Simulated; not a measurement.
# Neighbours in BN, shell by shell

BN (space group F4̄3m, No. 216); a = 3.625 Å. This is the relaxed structure, by PBE.

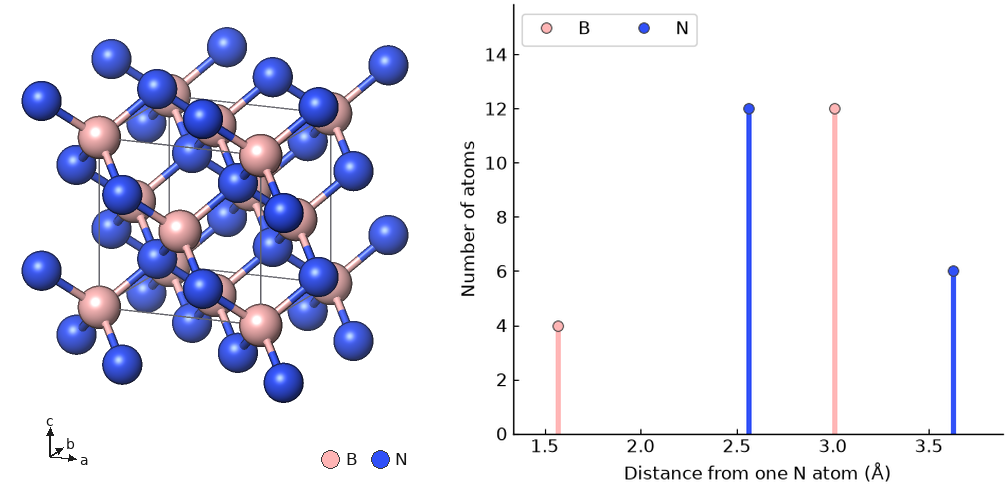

Counting outward from one N, the atoms come in shells: 4 B at 1.57 Å, 12 N at 2.56 Å, 12 B at 3.01 Å and 6 N at 3.62 Å. These are the distances at which a pair distribution function of the crystal peaks. The nearest other N atoms lie 2.56 Å away, 1.63 times as far as the first shell.

| distance (Å) | element | atoms |
| --- | --- | --- |
| 1.570 | B | 4 |
| 2.563 | N | 12 |
| 3.005 | B | 12 |
| 3.625 | N | 6 |

Cost of the run (cell relaxation, PBE, BN, 2 atoms, k-mesh 10×10×10, cutoff 420 eV): 0.88 s of wall time on 4 threads of Arm Neoverse V2, shared host.
